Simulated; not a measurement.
# Structure of LiBeBO₃

LiBeBO₃ in the triclinic space group P1̄, with a = 4.617 Å, b = 4.675 Å, c = 5.851 Å, α = 68.2°, β = 72.1° and γ = 61.1°. This is the relaxed structure, by PBEsol.

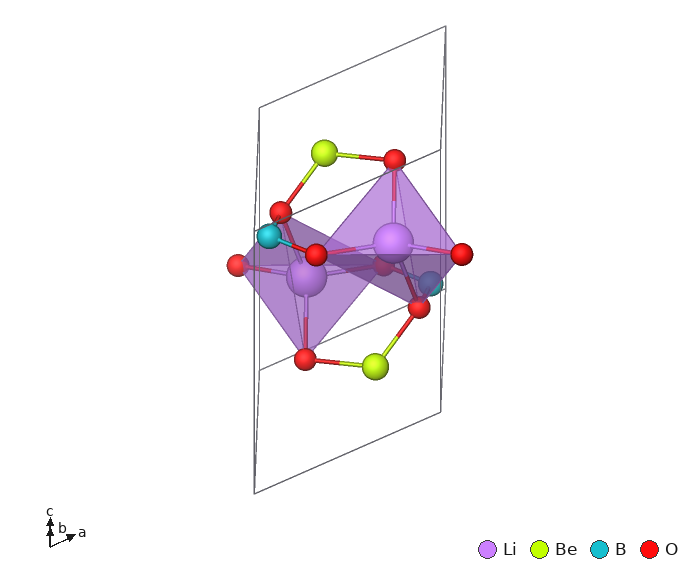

The Li atoms sit inside the shaded polyhedra. Thin lines mark the conventional cell. Atoms beyond the cell are drawn where they complete the neighbours of those inside.

Each Li has four O neighbours, 1.88–2.03 Å away, at the corners of a distorted tetrahedron. Each Be has four O neighbours, 1.57–1.72 Å away, at the corners of a distorted tetrahedron. Each B has three O neighbours, 1.35–1.41 Å away, in a flat triangle. The LiO₄ tetrahedra share edges with one another. The BeO₄ tetrahedra share edges with one another. Taken together, the bonds run through the whole crystal in three dimensions.

With 2 formula units in a cell of 101.4 Å³ the density is 2.45 g/cm³. The structure is taken as given: this run doesn't tell whether it is the form that the compound takes at room conditions.

The run (cell relaxation, PBEsol, LiBeBO3, 12 atoms, k-mesh 7×7×5, cutoff 420 eV) took 68 s on 4 threads of Arm Neoverse V1, shared host.
